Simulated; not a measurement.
# Diffusion barrier of N in Cs, part 2 of 3

Aim: the barrier when interstitial N hops to an equivalent place in Cs, in a supercell of 16 host sites. The ends are relaxed and joined by a climbing-image nudged elastic band.

DFT PBEsol, scalar-relativistic, plane waves, PAW.

## Step 7: More of the same log: N interstitial, charge +0, atoms relaxed

Output, continued:

```text
SCF iter   4: F=—  HF=-89749.602549 eV  |F-HF|=—  |Δ(HF+E_count)|=   4.36e-5  Δρ=2.86e-5  dr2=4.45e-5  ethr=1.97e-7  ⟨swp⟩=2.0  Hψ=584  notcnv=0  defer=20
SCF iter   5: F=—  HF=-89749.603222 eV  |F-HF|=—  |Δ(HF+E_count)|=   6.73e-4  Δρ=9.01e-6  dr2=4.36e-6  ethr=2.98e-8  ⟨swp⟩=2.0  Hψ=636  notcnv=0  defer=20
SCF iter   6: F=—  HF=-89749.603223 eV  |F-HF|=—  |Δ(HF+E_count)|=   9.73e-7  Δρ=3.02e-6  dr2=3.56e-7  ethr=2.92e-9  ⟨swp⟩=2.0  Hψ=648  notcnv=0  defer=20
SCF iter   7: F=-89749.603223 eV  HF=-89749.603223 eV  |F-HF|=3.07e-9  |Δ(HF+E_count)|=   7.84e-8  Δρ=8.36e-7  dr2=3.97e-8  ethr=6.71e-11  ⟨swp⟩=26.0  Hψ=2876  notcnv=0
SCF 7 converged in 7 iterations: F = -89749.603223 eV  dr2 = 3.97e-8
relax step   7: F+E_penalty+E_count = -89749.60322335 eV  Δ(F+E_penalty+E_count) = -3.485e-3 eV  max|allowed force component| = 4.496e-3 eV/Å  Δτ_max = 0.0629 Å  (7 SCF iters, accepted)
SCF iter   1: F=—  HF=-89749.611446 eV  |F-HF|=—  |Δ(HF+E_count)|=         —  Δρ=1.47e-3  dr2=3.10e-2  ethr=3.88e-4  ⟨swp⟩=4.0  Hψ=908  notcnv=0  defer=20
preconditioner: auto → Resta (q_TF=auto, 1.811 Å⁻¹)  ε∞=10.1  [insulator: Δε(μ)=0.267 eV  Ē_g=1.283 eV  σ=0.100 eV  W_gap=0.54  n_scr=178 (ndim 8)  ℏωp=3.9 eV  f_vac=0.000  D(μ)=13.95/eV (n_scr^D=56)  ε∞_Penn≈10.1]
SCF iter   2: F=—  HF=-89749.604580 eV  |F-HF|=—  |Δ(HF+E_count)|=   6.87e-3  Δρ=6.18e-4  dr2=5.05e-3  ethr=2.08e-5  ⟨swp⟩=2.0  Hψ=660  notcnv=0  defer=20
SCF iter   3: F=—  HF=-89749.603730 eV  |F-HF|=—  |Δ(HF+E_count)|=   8.50e-4  Δρ=1.18e-4  dr2=2.81e-4  ethr=3.39e-6  ⟨swp⟩=2.0  Hψ=584  notcnv=0  defer=20
SCF iter   4: F=—  HF=-89749.603797 eV  |F-HF|=—  |Δ(HF+E_count)|=   6.66e-5  Δρ=2.62e-5  dr2=3.64e-5  ethr=1.89e-7  ⟨swp⟩=2.2  Hψ=585  notcnv=0  defer=20
SCF iter   5: F=—  HF=-89749.604472 eV  |F-HF|=—  |Δ(HF+E_count)|=   6.76e-4  Δρ=9.74e-6  dr2=4.98e-6  ethr=2.44e-8  ⟨swp⟩=2.0  Hψ=644  notcnv=0  defer=20
SCF iter   6: F=—  HF=-89749.604474 eV  |F-HF|=—  |Δ(HF+E_count)|=   1.17e-6  Δρ=2.59e-6  dr2=3.34e-7  ethr=3.34e-9  ⟨swp⟩=2.0  Hψ=648  notcnv=0  defer=20
SCF iter   7: F=-89749.604474 eV  HF=-89749.604474 eV  |F-HF|=3.30e-9  |Δ(HF+E_count)|=   1.10e-7  Δρ=8.41e-7  dr2=3.75e-8  ethr=6.71e-11  ⟨swp⟩=26.5  Hψ=3375  notcnv=0
SCF 8 converged in 7 iterations: F = -89749.604474 eV  dr2 = 3.75e-8
relax step   8: F+E_penalty+E_count = -89749.60447367 eV  Δ(F+E_penalty+E_count) = -1.250e-3 eV  max|allowed force component| = 1.782e-2 eV/Å  Δτ_max = 0.0788 Å  (7 SCF iters, accepted)
SCF converged after 7 iterations
Free energy (F): -89749.604474 eV
Harris-Foulkes:  -89749.604474 eV  (|F-HF|=3.30e-9)
Internal energy: -89749.534475 eV  (E = F + TS)
E sigma→0 (E₀):  -89749.569474 eV
Entropy (-TS):   -0.069999 eV (-4.118 meV/atom)
Fermi energy:    2.326974 eV
--- Per-component energies (eV) ---
  E_band       = -1435.090257
  E_kinetic    = 2384.936300
  E_local      = -7181.924998  (includes V_loc(G=0)·N_el)
  E_nonlocal   = 547.529818
  E_hartree    = 2624.634316
  E_xc         = -2802.681250
  E_vxc        = -2067.657398  (∫ρ·V_xc dr)
  E_paw        = -79858.620071  (= ΣΔE_a)
  E_vpaw       = -367.245262  (= ΣTr[D̂ρ^β])
  E_aug_tail   = 0.000063  (compensation charges beyond the density's cutoff)
  E_ewald      = -5465.743312
  E_core_change = 2.334660  (= ΣΔE_core)
  E_smearing   = -0.069999  (= −TS)
  E_closure    = -0.000000  (closes the sum)
  Σ components = -89749.604474   (vs F -89749.604474, Δ=0.00e0)
--- Forces (eV/Å), atoms counted from 1 ---
  atom   1  Cs     0.01782203     0.01393073     0.00002684
  atom   2  Cs    -0.01021113     0.00846673     0.00009779
  atom   3  Cs    -0.00300124    -0.00391885     0.00003695
  atom   4  Cs    -0.00138422    -0.00468036     0.00013815
  atom   5  Cs     0.00042920    -0.00485454    -0.01461029
  atom   6  Cs     0.00243630    -0.00399755     0.00001952
  atom   7  Cs     0.00130883    -0.00478700     0.00012847
  atom   8  Cs    -0.00049659     0.00335632     0.00250723
  atom   9  Cs    -0.00047806     0.00082819     0.00001585
  atom  10  Cs     0.00042351    -0.00054039     0.00091849
  atom  11  Cs     0.00037217    -0.00420707     0.01348321
  atom  12  Cs     0.00043818     0.00100987     0.00001264
  atom  13  Cs    -0.00013824    -0.00355353    -0.00063664
  atom  14  Cs    -0.00049032     0.00350896    -0.00243871
  atom  15  Cs     0.00043137    -0.00035769    -0.00066583
  atom  16  Cs    -0.00013007    -0.00366448     0.00066470
  atom  17  N     -0.00733364     0.00345772     0.00030099
  max |Σ_I F_I| component: 2.95e-6 eV/Å
--- Band table (eV) ---
  k-point 0: bands = ["-21.5758", "-21.5745", "-21.5734", "-21.5724", "-21.5694", "-21.5685", "-21.5647", "-21.5644", "-21.5409", "-21.5395", "-21.5380", "-21.5367", "-20.3297", "-20.2901", "-20.2702", "-20.2601", "-9.7155", "-8.4096", "-8.4032", "-8.3989", "-8.3976", "-8.3968", "-8.3940", "-8.3819", "-8.3776", "-8.3741", "-8.3714", "-8.3671", "-8.3614", "-8.3610", "-8.3547", "-8.3527", "-8.3474", "-8.3455", "-8.3407", "-8.3353", "-8.3332", "-8.3316", "-8.3304", "-8.3256", "-8.3232", "-8.3163", "-8.3137", "-8.3112", "-8.3052", "-8.3038", "-8.3022", "-8.3004", "-8.2942", "-8.2859", "-8.2790", "-8.2764", "-8.2670", "-7.3849", "-7.3592", "-7.3384", "-7.2989", "-7.2404", "-7.1539", "-7.1512", "-7.1144", "-6.9647", "-6.9536", "-6.8627", "-5.8106", "0.9815", "1.5405", "1.5569", "1.6926", "1.8362", "1.8491", "1.9892", "2.1253", "2.2057", "2.3188", "2.5883", "2.6248", "2.6578", "2.7609", "2.8253", "2.8683", "2.8819", "3.2010", "3.2218", "3.2486", "3.2728", "3.3017", "3.3558", "3.4082", "3.4262", "3.4595", "3.5278"]
[... 3 lines left out ...]
--- Relaxed structure (8 steps of the walk, 8 accepted, 0 SCFs on fresh bases) ---
  F+E_penalty+E_count = -89749.60447367 eV   max|allowed force component| = 1.782e-2 eV/Å
  atoms:
    - { symbol: Cs, position: [0.06095181313540433, 0.022478952549153237, -0.00014090366347452576] }
    - { symbol: Cs, position: [0.4394748204191212, 0.02309720818938666, -0.00015384959443562687] }
    - { symbol: Cs, position: [0.002389954509955743, 0.49070536625247096, -0.00033177034100615333] }
    - { symbol: Cs, position: [0.015128832445910616, 0.01412999227034675, 0.4996661767071005] }
    - { symbol: Cs, position: [0.24989061332779858, 0.2425097480093805, 0.1985591328271805] }
    - { symbol: Cs, position: [0.4980572918423009, 0.49010000289929984, -0.00032424270863556204] }
    - { symbol: Cs, position: [0.4853834854046603, 0.01452169194093113, 0.49966640023107517] }
    - { symbol: Cs, position: [0.7505385990348242, 0.23084299811702097, 0.23598106468841074] }
    - { symbol: Cs, position: [0.003251891106168454, 0.4816135171680785, 0.49976438876705387] }
    - { symbol: Cs, position: [0.2503718571923257, 0.7460463102902766, 0.25147082643778] }
    - { symbol: Cs, position: [0.24989725182367026, 0.24233809626255234, 0.8010998516700127] }
    - { symbol: Cs, position: [0.49733437147706444, 0.4813605554886191, 0.49976820834730656] }
    - { symbol: Cs, position: [0.7501036414293414, 0.7674031207709444, 0.23921788127030089] }
    - { symbol: Cs, position: [0.7505390635779262, 0.230692564791294, 0.7634679164958466] }
    - { symbol: Cs, position: [0.2503659528452134, 0.746098017963538, 0.7479035583118481] }
    - { symbol: Cs, position: [0.750098009722146, 0.7674865898008788, 0.7602164358022817] }
    - { symbol: N, position: [0.25023171780616793, 0.14208998753582766, -0.00013844614864587412] }
```

Wall time 2.5 min (4 threads of Intel Xeon 6975P-C (Granite Rapids), shared host); peak memory 3.2 GiB.

Step by step:

| step | energy from step 1 (eV/cell) | largest force component (eV/Å) |
| --- | --- | --- |
| 1 | 0.0000 | 0.7165 |
| 2 | -0.5806 | 0.6752 |
| 3 | -1.1177 | 0.5601 |
| 4 | -1.4672 | 0.3237 |
| 5 | -1.5700 | 0.0611 |
| 6 | -1.5768 | 0.0467 |
| 7 | -1.5803 | 0.0045 |
| 8 | -1.5816 | 0.0178 |

Step 1 is the start.

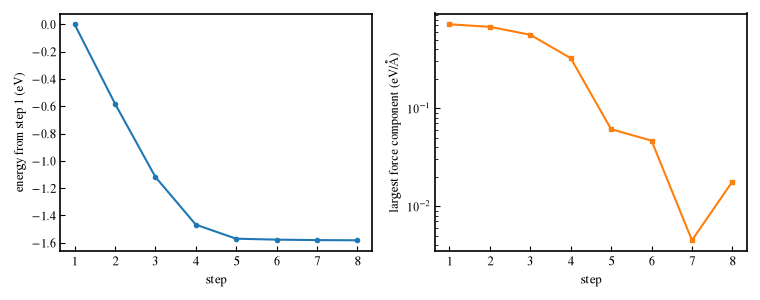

How energy and force went from step to step.

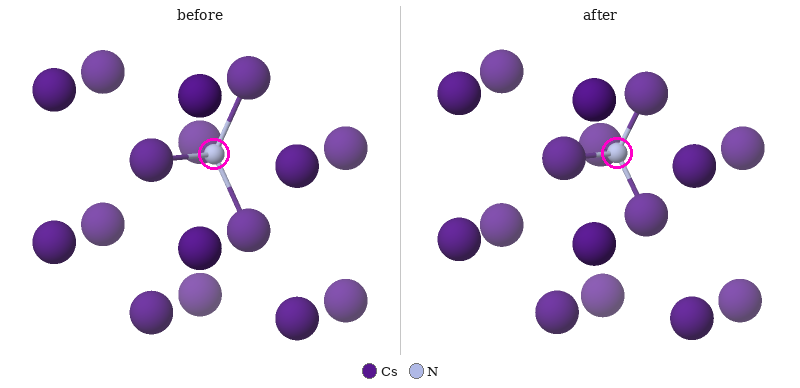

Before and after, at one scale. Each atom of the cell is drawn once, at one copy chosen for all pictures, so bonds across the cell's faces may be missing.

The largest move, 0.78 Å, is shared by several atoms, Cs1 among them.

The maps below use the cell's axes, with the origin moved to put the defect at the centre.

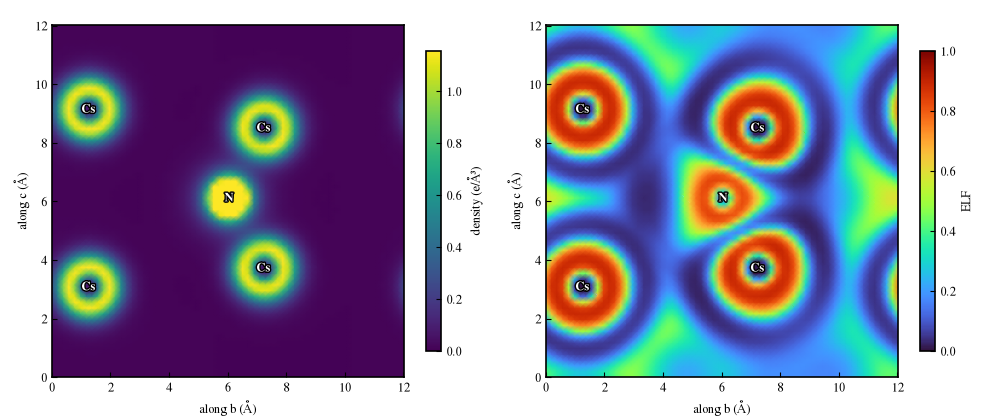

Density (left) and ELF (right) in a lattice plane of the grid's cell (edges 12.03 and 12.03 Å, at 0.496 of the third edge), which holds Cs and N. Only atoms in the plane are labelled; the density scale stops at 1.15 e/Å³. Both are smooth fields of the valence electrons: close to the nuclei they are not physical.

Outside the cores ELF peaks at 0.84 in the shell around N, 0.7 Å from N.

## Step 8: Nudged elastic band, a jump of 1.74 Å

The first end is the relaxed cell above; the second is its image under a symmetry operation of the host.

input.yaml reads:

```yaml
crystal:
  lattice:
    - [12.0329274376, 0.0, 0.0]
    - [0.0, 12.0329274376, 0.0]
    - [0.0, 0.0, 12.0329274376]
  atoms:
    - { symbol: Cs, position: [0.060717016, 0.0282009234, 0.0001390233] }
    - { symbol: Cs, position: [0.4392400233, 0.028819179, 0.0001260774] }
    - { symbol: Cs, position: [0.0021551574, 0.4964273371, -5.18434e-05] }
    - { symbol: Cs, position: [0.0148940353, 0.0198519631, 0.4999461037] }
    - { symbol: Cs, position: [0.2496558162, 0.2482317189, 0.1988390598] }
    - { symbol: Cs, position: [0.4978224947, 0.4958219737, -4.43157e-05] }
    - { symbol: Cs, position: [0.4851486883, 0.0202436628, 0.4999463272] }
    - { symbol: Cs, position: [0.7503038019, 0.236564969, 0.2362609917] }
    - { symbol: Cs, position: [0.003017094, 0.487335488, 0.5000443157] }
    - { symbol: Cs, position: [0.2501370601, 0.7517682811, 0.2517507534] }
    - { symbol: Cs, position: [0.2496624547, 0.2480600671, 0.8013797786] }
    - { symbol: Cs, position: [0.4970995743, 0.4870825263, 0.5000481353] }
    - { symbol: Cs, position: [0.7498688443, 0.7731250916, 0.2394978082] }
    - { symbol: Cs, position: [0.7503042664, 0.2364145356, 0.7637478435] }
    - { symbol: Cs, position: [0.2501311557, 0.7518199888, 0.7481834853] }
    - { symbol: Cs, position: [0.7498632126, 0.7732085607, 0.7604963628] }
    - { symbol: "N", position: [0.2499969207, 0.1478119584, 0.0001414808] }
basis:
  ecutwfc: 420
  xc_grid: 2
kpoints:
  mp_grid: { grid: [2, 2, 2], shift: [0.5, 0.5, 0.5] }
hamiltonian:
  xc: pbesol
scf:
  occupations: { method: gaussian, width: 0.1 }
output:
  forces: true
neb:
  images: 5
  f_tol: 0.05
  max_iterations: 70
  order_check: false
  final_atoms:
    - { symbol: Cs, position: [0.0282009234, 0.060717016, 0.0001390233] }
    - { symbol: Cs, position: [0.4964273371, 0.0021551574, -5.18434e-05] }
    - { symbol: Cs, position: [0.028819179, 0.4392400233, 0.0001260774] }
    - { symbol: Cs, position: [0.0198519631, 0.0148940353, 0.4999461037] }
    - { symbol: Cs, position: [0.2482317189, 0.2496558162, 0.1988390598] }
    - { symbol: Cs, position: [0.4958219737, 0.4978224947, -4.43157e-05] }
    - { symbol: Cs, position: [0.487335488, 0.003017094, 0.5000443157] }
    - { symbol: Cs, position: [0.7517682811, 0.2501370601, 0.2517507534] }
    - { symbol: Cs, position: [0.0202436628, 0.4851486883, 0.4999463272] }
    - { symbol: Cs, position: [0.236564969, 0.7503038019, 0.2362609917] }
    - { symbol: Cs, position: [0.2480600671, 0.2496624547, 0.8013797786] }
    - { symbol: Cs, position: [0.4870825263, 0.4970995743, 0.5000481353] }
    - { symbol: Cs, position: [0.7731250916, 0.7498688443, 0.2394978082] }
    - { symbol: Cs, position: [0.7518199888, 0.2501311557, 0.7481834853] }
    - { symbol: Cs, position: [0.2364145356, 0.7503042664, 0.7637478435] }
    - { symbol: Cs, position: [0.7732085607, 0.7498632126, 0.7604963628] }
    - { symbol: "N", position: [0.1478119584, 0.2499969207, 0.0001414808] }
```

Started as:

```console
> dft run input.yaml --threads 4 --pin off --max-ram 8192MiB --backend cpu --events-out ev --progress --plain --runs-dir out
```

Output (excerpt; [...] marks lines left out):

```text
Warning: neb: disabling space-group detection — the band's intermediate images generally break the endpoint symmetry, so no spatial operation reduces the k-mesh or symmetrises the density, except that a semilocal band can use its path's symmetry ahead of convergence; time reversal is [...]
Warning: RAYON_NUM_THREADS=4 ignored (pool sized by the plan → 4); use --threads N
[...]
Pseudopotentials: kind: paw
Pseudopotential: Cs, paw, valence charge 9, recommended cutoff 420 eV (normal), Cs.paw
Pseudopotential: N, paw, valence charge 5, recommended cutoff 420 eV (normal), N.paw
[...]
SCF iter   1: F=—  HF=-89749.698681 eV  |F-HF|=—  |Δ(HF+E_count)|=         —  Δρ=7.09e-3  dr2=2.12e0  ethr=1.77e-3  ⟨swp⟩=14.8  Hψ=2166  notcnv=0
[...]
NSCF: frozen V_eff on 4 k-points
NEB image 6
[...]
NSCF: frozen V_eff on 4 k-points
NEB end point (image 0): max|allowed force component| = 1.785e-2 eV/Å (the criterion of neb.relax_end_points is 1.000e-2)
NEB end point (image 6): max|allowed force component| = 1.785e-2 eV/Å (the criterion of neb.relax_end_points is 1.000e-2)
NEB image 1
[...]
NEB image 2
[...]
NEB image 3
[...]
NEB image 4
[...]
NEB image 5
[...]
SCF iter   5: F=—  HF=-89749.490618 eV  |F-HF|=—  |Δ(HF+E_count)|=   1.57e-4  Δρ=6.49e-5  dr2=3.84e-4  ethr=2.34e-6  ⟨swp⟩=2.0  Hψ=452  notcnv=0  defer=2
```

## Step 9: The log goes on: climbing-image band for the jump of N by 1.74 Å

The log, continued (excerpt; [...] marks lines left out):

```text
SCF iter   6: F=—  HF=-89749.490595 eV  |F-HF|=—  |Δ(HF+E_count)|=   2.29e-5  Δρ=2.22e-5  dr2=5.05e-5  ethr=2.57e-7  ⟨swp⟩=3.0  Hψ=632  notcnv=0  defer=2
[...]
NEB iter   1: max|band force component| = 2.900e-1 eV/Å  barrier→ = 0.3290 eV  barrier← = 0.3290 eV  CI = image 3  Δτ_max = 0.0816 Å  (68 SCF iters)
[...]
NEB iter   3: max|band force component| = 2.398e-1 eV/Å  barrier→ = 0.1345 eV  barrier← = 0.1345 eV  CI = image 3  Δτ_max = 0.1002 Å  (41 SCF iters)
[...]
NEB iter   4: max|band force component| = 2.140e-1 eV/Å  barrier→ = 0.0685 eV  barrier← = 0.0685 eV  CI = image 3  Δτ_max = 0.1997 Å  (37 SCF iters)
[...]
[...]
```

## Step 10: The output, continued: climbing-image band for the jump of N by 1.74 Å

The log, continued (excerpt; [...] marks lines left out):

```text
NEB iter   5: max|band force component| = 1.943e-1 eV/Å  barrier→ = -0.0103 eV  barrier← = -0.0103 eV  CI = image 1  Δτ_max = 0.1996 Å  (36 SCF iters)
[...]
NEB iter   7: max|band force component| = 1.821e-1 eV/Å  barrier→ = -0.0021 eV  barrier← = -0.0021 eV  CI = image 1  Δτ_max = 0.0831 Å  (38 SCF iters)
[...]
NEB iter   8: max|band force component| = 3.022e-2 eV/Å  barrier→ = -0.0013 eV  barrier← = -0.0013 eV  CI = image 1  Δτ_max = 0.0000 Å  (32 SCF iters)
[...]
WARN: NEB end point (image 6): the path dips 0.155568 eV below it before the top, so the barrier from the dip is that much higher. The path crosses a lower well, or the end point is a saddle point, which neb.relax_end_points tests for
[...]
    - { symbol: Cs, position: [0.2503574454911723, 0.24951996124261372, 0.8007288948437682] }
    - { symbol: Cs, position: [0.49630244043395755, 0.48810746818186496, 0.5000490744769932] }
    - { symbol: Cs, position: [0.7506496333597229, 0.77184755353892, 0.23833487191351388] }
    - { symbol: Cs, position: [0.7491061011975503, 0.23709371178687344, 0.7621082630786139] }
    - { symbol: Cs, position: [0.24911967035183785, 0.7516108671209237, 0.74930379071421] }
    - { symbol: Cs, position: [0.750651994982748, 0.7718930031765153, 0.7616829064591618] }
    - { symbol: N, position: [0.24945712344215668, 0.1515661684717542, 7.199121883208979e-5] }
```

Wall time 12 min (4 threads of Intel Xeon 6975P-C (Granite Rapids), shared host); peak memory 6.2 GiB.

(Part 2 of 3 ends here.)
